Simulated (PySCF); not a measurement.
# Cyanoformaldehyde (C₂HNO): electronic excitations at several levels of theory

How much do the electronic excitations of Cyanoformaldehyde (C₂HNO) (`N#CC=O`) depend on the level of theory, and what does each level cost?

Programs: PySCF 2.14.0, with density-fitted response routines of our own. Each step states its level of theory. These are calculated values for one molecule in the gas phase, unless marked as measured. Atoms count from 0, in the outputs and in this text.

**The experiment to reproduce.**

Loos, Lipparini, Boggio-Pasqua, Scemama, Jacquemin (2019), arXiv:1912.04173, literature columns reports, for the gas: excitation to 1A''(n->pi*) 3.26 eV.

The runs below are set against these values where they give the same quantity.

## Step 1: The molecule as given

5 atoms, charge 0, multiplicity 1; geometry from: MMFF94s.

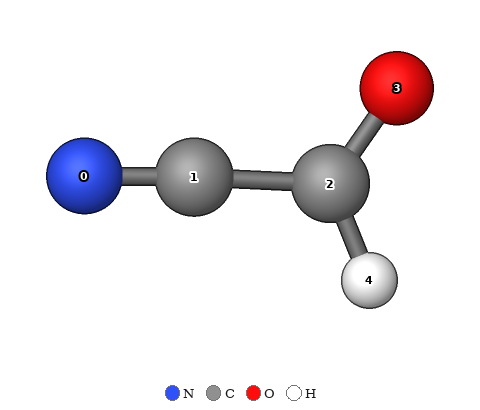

The starting geometry (nitrogen blue, carbon grey, oxygen red, hydrogen white), atoms numbered.

## Step 2: Optimising the geometry at PBE0-D3(BJ)/def2-SVP

Job settings and geometry (Å):

```
{"job": {"xc": "PBE0", "basis": "def2-SVP", "d3": "d3bj", "grid": 1, "kind": "geom"}, "charge": 0, "multiplicity": 1}
N      1.921703    -0.207642     0.588538
C      0.816531    -0.070492     0.255125
C     -0.558575     0.050237    -0.173952
O     -1.182922     1.100248    -0.085056
H     -0.996737    -0.872351    -0.584655
```

Log:

```text
step   0  E = -206.34428232  max force = 0.041889
step   1  E = -206.33381039  max force = 0.036912
step   2  E = -206.34117528  max force = 0.031987
step   3  E = -206.34423003  max force = 0.014699
step   4  E = -206.34555136  max force = 0.005772
step   5  E = -206.34577493  max force = 0.002017
step   6  E = -206.34579214  max force = 0.000570
step   7  E = -206.34579533  max force = 0.000405
optimisation converged
```

Wall time 7 s (1 thread, shared host).

Step by step: (the energy doesn't fall at every step)

| step | energy from step 0 (eV) | largest force component (eV/Å) |
| --- | --- | --- |
| 0 | 0.0000 | 2.1540 |
| 1 | 0.2850 | 1.8981 |
| 2 | 0.0845 | 1.6448 |
| 3 | 0.0014 | 0.7559 |
| 4 | -0.0345 | 0.2968 |
| 5 | -0.0406 | 0.1037 |
| 6 | -0.0411 | 0.0293 |
| 7 | -0.0412 | 0.0208 |

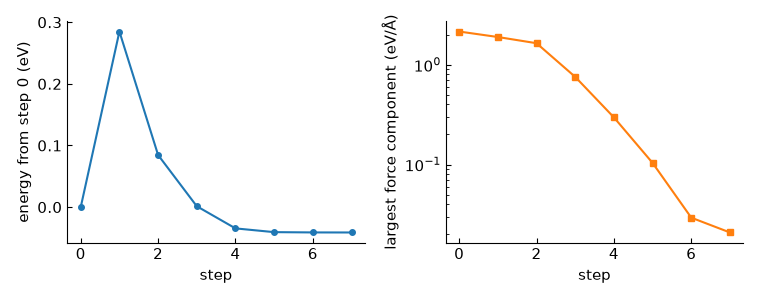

Energy and force, step by step.

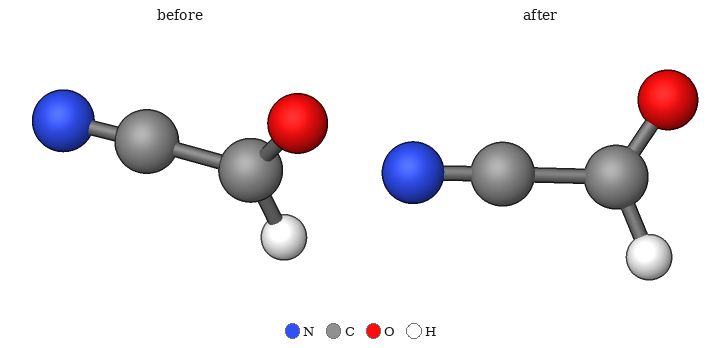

The geometry before (left) and after (right).

Distances of close pairs at the start and the end, largest changes first:

| bond | before (Å) | after (Å) | change (Å) |
| --- | --- | --- | --- |
| C2–O3 | 1.225 | 1.197 | -0.028 |
| C1–C2 | 1.446 | 1.470 | +0.025 |
| C2–H4 | 1.101 | 1.114 | +0.013 |
| N0–C1 | 1.162 | 1.158 | -0.005 |

The end geometry stands in the next job.

| at the end point | value |
| --- | --- |
| point group (found at 0.08 Å tolerance) | Cs |
| rotational constants (GHz, main isotopes) | 66.502, 5.032, 4.678 |
| dipole moment (D) | 2.35 |

## Step 3: Excited states and response: PBE0/6-31G*

Job settings and geometry (Å):

```
{"job": {"kind": "uv", "xc": "PBE0", "basis": "6-31G*"}, "charge": 0, "multiplicity": 1}
N      1.995668     0.268183    -0.239483
C      0.855507     0.124244    -0.099580
C     -0.590581    -0.078870     0.072505
O     -1.197593     0.372116     1.000008
H     -1.063004    -0.685673    -0.733457
```

With the program's defaults for keys left out, this is: TDDFT PBE0/6-31G*, vertical, gas phase, core orbitals frozen in the response.

Log:

```text
coarse grid: 4944 points
cycle   1  E = -206.3843962370  dE =  6.527e-01  |g| = 8.172e-01  |ddm| = 2.682e+00
cycle   2  E = -205.7718524441  dE =  6.125e-01  |g| = 1.928e+00  |ddm| = 2.210e+00
cycle   3  E = -206.5282146625  dE = -7.564e-01  |g| = 7.383e-02  |ddm| = 1.610e+00
cycle   4  E = -206.5277190535  dE =  4.956e-04  |g| = 8.605e-02  |ddm| = 1.019e-01
cycle   5  E = -206.5292155255  dE = -1.496e-03  |g| = 2.520e-02  |ddm| = 6.982e-02
cycle   6  E = -206.5293600921  dE = -1.446e-04  |g| = 4.509e-03  |ddm| = 2.282e-02
cycle   7  E = -206.5293641131  dE = -4.021e-06  |g| = 1.288e-03  |ddm| = 3.704e-03
final grid: 49992 points
cycle   8  E = -206.4955443409  dE =  5.376e-06  |g| = 1.000e-02  |ddm| = 1.346e-02
cycle   9  E = -206.4954762844  dE =  6.806e-05  |g| = 2.107e-02  |ddm| = 2.205e-02
cycle  10  E = -206.4955645841  dE = -8.830e-05  |g| = 5.353e-04  |ddm| = 1.529e-02
cycle  11  E = -206.4955646562  dE = -7.207e-08  |g| = 1.478e-04  |ddm| = 6.324e-04
cycle  12  E = -206.4955646582  dE = -2.008e-09  |g| = 1.146e-04  |ddm| = 1.723e-04
cycle  13  E = -206.4955646611  dE = -2.900e-09  |g| = 9.533e-06  |ddm| = 8.551e-05
cycle  14  E = -206.4955646611  dE = -2.058e-11  |g| = 3.334e-06  |ddm| = 1.291e-05
converged SCF energy = -206.4955646611

Static polarisability (au): isotropic 24.352, principal 13.101 20.940 39.015

Singlet excitations
state   eV       nm        f      main configurations
  1   3.8164    324.9   0.00036   H->L 0.99
  2   5.7401    216.0   0.00003   H-2->L 0.98
  3   6.6676    186.0   0.09112   H-1->L 0.82, H-2->L+1 0.13
  4   7.0409    176.1   0.01054   H-3->L 0.98
  5   7.5661    163.9   0.00180   H->L+1 0.94
  6   8.1146    152.8   0.00010   H-1->L+1 0.97
  7   9.0388    137.2   0.00208   H-5->L 0.96
  8   9.5443    129.9   0.10427   H-4->L 0.79
  9   9.6423    128.6   0.00076   H->L+2 0.93
 10   9.7286    127.4   0.08305   H-2->L+1 0.36, H-1->L+2 0.24, H-3->L+1 0.23

Triplet excitations (Tamm-Dancoff, eV): 3.1245 4.5876 5.3206 6.0624
```

Wall time 2 s (1 thread, shared host).

The orbitals next to the gap, with their largest atomic shares:

| orbital | eV | atoms |
| --- | --- | --- |
| HOMO−3 | -11.36 | N0 83 %, C1 10 %, O3 5 % |
| HOMO−2 | -10.49 | N0 53 %, C1 41 % |
| HOMO−1 | -10.42 | N0 46 %, C1 36 %, O3 16 % |
| HOMO | -8.96 | O3 70 %, H4 10 %, C1 8 % |
| LUMO | -2.79 | C2 39 %, O3 31 %, N0 20 % |
| LUMO+1 | 0.17 | C1 43 %, N0 40 %, C2 9 % |
| LUMO+2 | 2.42 | C1 41 %, N0 29 %, C2 22 % |

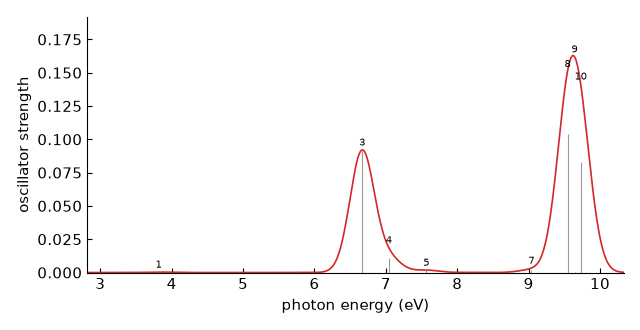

Absorption spectrum from the 10 singlet states computed; above the last one it falls off for lack of states. Lines are broadened to a width of 0.40 eV (Gaussian).

Further results of this job:

| property | computed |
| --- | --- |
| dipole moment (D) | 2.37 |
| polarisability (Å³) | 3.61 |
| HOMO–LUMO gap (eV) | 6.17 |
| −ε(HOMO) (eV) | 8.96 |

Measured excitation energies, for comparison:

| state | eV | kind |
| --- | --- | --- |
| 1A''(n->pi*) | 3.26 | 0-0 transition |

Sources: gas; Loos, Lipparini, Boggio-Pasqua, Scemama, Jacquemin (2019), arXiv:1912.04173, literature columns.

## Step 4: TDDFT and polarisability: PBE0/def2-SVP

Job settings and geometry (Å):

```
{"job": {"kind": "uv", "xc": "PBE0", "basis": "def2-SVP"}, "charge": 0, "multiplicity": 1}
N      1.995668     0.268183    -0.239483
C      0.855507     0.124244    -0.099580
C     -0.590581    -0.078870     0.072505
O     -1.197593     0.372116     1.000008
H     -1.063004    -0.685673    -0.733457
```

Level: TDDFT PBE0/def2-SVP, vertical, gas phase, core orbitals frozen in the response.

Log:

```text
coarse grid: 4944 points
cycle   1  E = -206.1638681371  dE =  6.215e-01  |g| = 8.219e-01  |ddm| = 2.708e+00
cycle   2  E = -205.5384319806  dE =  6.254e-01  |g| = 1.944e+00  |ddm| = 2.724e+00
cycle   3  E = -206.3096033151  dE = -7.712e-01  |g| = 7.103e-02  |ddm| = 2.003e+00
cycle   4  E = -206.3091363586  dE =  4.670e-04  |g| = 8.217e-02  |ddm| = 1.193e-01
cycle   5  E = -206.3104905422  dE = -1.354e-03  |g| = 2.482e-02  |ddm| = 6.694e-02
cycle   6  E = -206.3106297922  dE = -1.392e-04  |g| = 4.493e-03  |ddm| = 2.363e-02
cycle   7  E = -206.3106338934  dE = -4.101e-06  |g| = 1.158e-03  |ddm| = 4.575e-03
final grid: 49992 points
cycle   8  E = -206.3435242488  dE =  7.553e-06  |g| = 1.021e-02  |ddm| = 1.466e-02
cycle   9  E = -206.3434523190  dE =  7.193e-05  |g| = 2.157e-02  |ddm| = 2.688e-02
cycle  10  E = -206.3435448671  dE = -9.255e-05  |g| = 4.448e-04  |ddm| = 1.927e-02
cycle  11  E = -206.3435449013  dE = -3.419e-08  |g| = 2.776e-04  |ddm| = 5.961e-04
cycle  12  E = -206.3435449172  dE = -1.591e-08  |g| = 6.676e-05  |ddm| = 2.095e-04
cycle  13  E = -206.3435449183  dE = -1.025e-09  |g| = 6.997e-06  |ddm| = 5.299e-05
cycle  14  E = -206.3435449183  dE = -1.046e-11  |g| = 2.434e-06  |ddm| = 1.209e-05
converged SCF energy = -206.3435449183

Static polarisability (au): isotropic 24.523, principal 14.225 21.187 38.158

Singlet excitations
state   eV       nm        f      main configurations
  1   3.7881    327.3   0.00043   H->L 0.99
  2   5.7811    214.5   0.00004   H-2->L 0.98
  3   6.7101    184.8   0.09128   H-1->L 0.81, H-2->L+1 0.13
  4   6.9506    178.4   0.01060   H-3->L 0.98
  5   7.5341    164.6   0.00205   H->L+1 0.94
  6   8.1482    152.2   0.00009   H-1->L+1 0.96
  7   8.9702    138.2   0.00239   H-5->L 0.97
  8   9.4504    131.2   0.07125   H->L+2 0.62, H-4->L 0.29
  9   9.5836    129.4   0.03294   H->L+3 0.60, H-4->L 0.15, H->L+2 0.09
 10   9.6306    128.7   0.01438   H-3->L+1 0.39, H->L+3 0.30, H->L+2 0.14

Triplet excitations (Tamm-Dancoff, eV): 3.0809 4.6113 5.3584 5.9500
```

Wall time 2.1 s (1 thread, shared host).

Key values: HOMO -9.07 eV, LUMO -2.92 eV; lowest singlet 3.79 eV.

## Step 5: Ultraviolet spectrum: PBE0/def2-TZVP

Job settings and geometry (Å):

```
{"job": {"kind": "uv", "xc": "PBE0", "basis": "def2-TZVP"}, "charge": 0, "multiplicity": 1}
N      1.995668     0.268183    -0.239483
C      0.855507     0.124244    -0.099580
C     -0.590581    -0.078870     0.072505
O     -1.197593     0.372116     1.000008
H     -1.063004    -0.685673    -0.733457
```

With the program's defaults for keys left out, this is: TDDFT PBE0/def2-TZVP, vertical, gas phase, core orbitals frozen in the response.

Log:

```text
coarse grid: 4944 points
cycle   1  E = -206.4452773335  dE =  6.394e-01  |g| = 8.257e-01  |ddm| = 2.006e+00
cycle   2  E = -205.8224229373  dE =  6.229e-01  |g| = 1.973e+00  |ddm| = 1.890e+00
cycle   3  E = -206.5849418403  dE = -7.625e-01  |g| = 7.316e-02  |ddm| = 1.407e+00
cycle   4  E = -206.5846947394  dE =  2.471e-04  |g| = 7.824e-02  |ddm| = 8.990e-02
cycle   5  E = -206.5857838155  dE = -1.089e-03  |g| = 3.113e-02  |ddm| = 5.179e-02
cycle   6  E = -206.5859909433  dE = -2.071e-04  |g| = 4.776e-03  |ddm| = 2.188e-02
cycle   7  E = -206.5859953438  dE = -4.400e-06  |g| = 1.286e-03  |ddm| = 3.105e-03
final grid: 49992 points
cycle   8  E = -206.5807809205  dE = -3.695e-06  |g| = 1.059e-02  |ddm| = 4.395e-02
cycle   9  E = -206.5807071990  dE =  7.372e-05  |g| = 2.248e-02  |ddm| = 1.856e-02
cycle  10  E = -206.5808010158  dE = -9.382e-05  |g| = 6.732e-04  |ddm| = 1.357e-02
cycle  11  E = -206.5808010809  dE = -6.516e-08  |g| = 4.019e-04  |ddm| = 7.014e-04
cycle  12  E = -206.5808011098  dE = -2.888e-08  |g| = 1.594e-04  |ddm| = 2.582e-04
cycle  13  E = -206.5808011153  dE = -5.496e-09  |g| = 1.124e-05  |ddm| = 1.115e-04
cycle  14  E = -206.5808011153  dE = -2.774e-11  |g| = 4.675e-06  |ddm| = 1.379e-05
converged SCF energy = -206.5808011153

Static polarisability (au): isotropic 29.069, principal 18.308 25.304 43.595

Singlet excitations
state   eV       nm        f      main configurations
  1   3.7839    327.7   0.00050   H->L 0.99
  2   5.6559    219.2   0.00001   H-2->L 0.98
  3   6.5581    189.1   0.10178   H-1->L 0.83, H-2->L+1 0.12
  4   6.9602    178.1   0.00872   H-3->L 0.98
  5   7.4382    166.7   0.00136   H->L+1 0.96
  6   8.0408    154.2   0.00013   H-1->L+1 0.96
  7   8.9307    138.8   0.05845   H->L+2 0.97
  8   8.9755    138.1   0.00174   H-5->L 0.95
  9   9.3351    132.8   0.16031   H-4->L 0.74
 10   9.4901    130.6   0.00136   H->L+3 0.94

Triplet excitations (Tamm-Dancoff, eV): 3.1095 4.5471 5.2442 6.0283
```

Wall time 6.2 s (1 thread, shared host).

This run: HOMO -9.23 eV, LUMO -3.11 eV; lowest singlet 3.78 eV.

(Part 1 of 2 ends here.)
